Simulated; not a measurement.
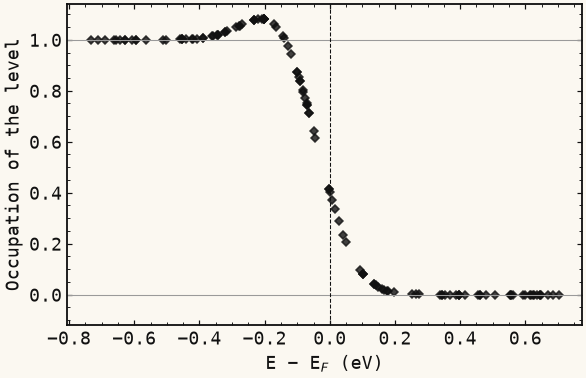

Occupations of the one-electron levels of the k mesh against their energy, from a run on MgFe2O4, space group Fd-3m, 14 atoms in the cell, with the program.

### Which smearing scheme was used (Fermi-Dirac, Gaussian, Methfessel-Paxton or cold), and about what width?

cold (Marzari-Vanderbilt) smearing with a width of 0.15 eV. The occupations overshoot 1 below the Fermi level (up to 1.08) but never turn negative, and they are not symmetric about it.

Time and hardware: the run behind this (14 atoms in its input) needed 43 s of wall time on one thread of Arm Neoverse V1. The host was shared with other jobs. The program was a development build.
